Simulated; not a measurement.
# Band structures of MoS₂, MoSe₂ and MoTe₂

MoS₂, MoSe₂ and MoTe₂ in one structure type (P6₃/mmc), each calculated with the LDA functional. They differ in one element alone, S, Se and Te, which stand in one column of the periodic table. Each panel has its zero at its own valence-band top.

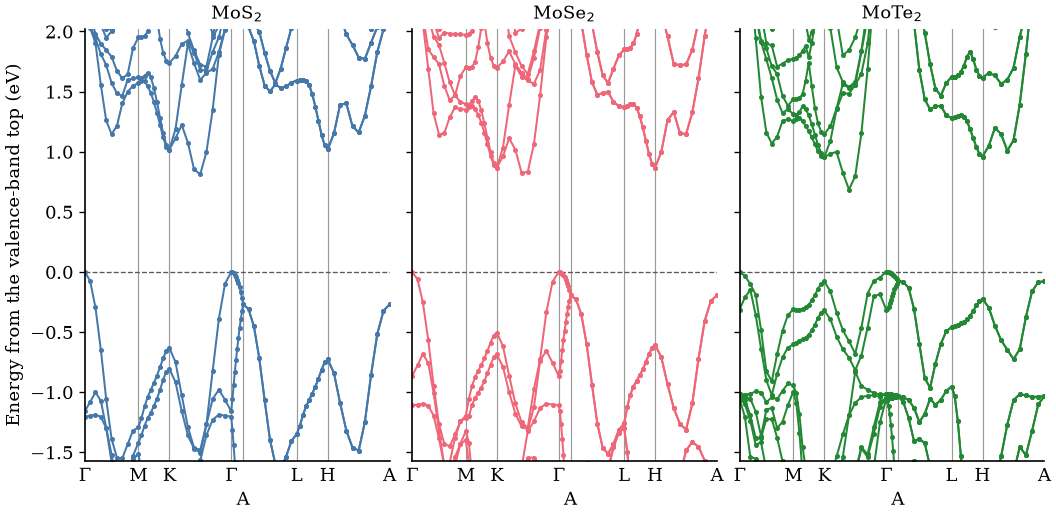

```
compound  a (Å)  gap on the path (eV)      kind  valence top                               conduction bottom
    MoS₂   3.17                  0.81  indirect            Γ  between Γ and K (about 50 % of the way from Γ)
   MoSe₂   3.29                  0.82  indirect            Γ  between K and Γ (about 40 % of the way from K)
   MoTe₂   3.52                  0.68  indirect            Γ  between K and Γ (about 40 % of the way from K)
```

The gap doesn't follow the column: MoS₂ has 0.81 eV, MoSe₂ has 0.82 eV and MoTe₂ has 0.68 eV. All three gaps are indirect on this path. Spin–orbit coupling is left out, which matters most for the heaviest of them.

Wall times of the underlying runs (SCF and bands, LDA, 6 atoms, k-mesh 6×6×2, cutoff 420 eV), all on 1 × NVIDIA H100 80GB HBM3 (shared by up to 6 runs) with 3 threads of AMD EPYC 7R13 (Zen 3), shared host:

| formula | wall time |
| --- | --- |
| MoS2 | 11 s |
| MoSe2 | 19 s |
| Te2Mo | 12 s |
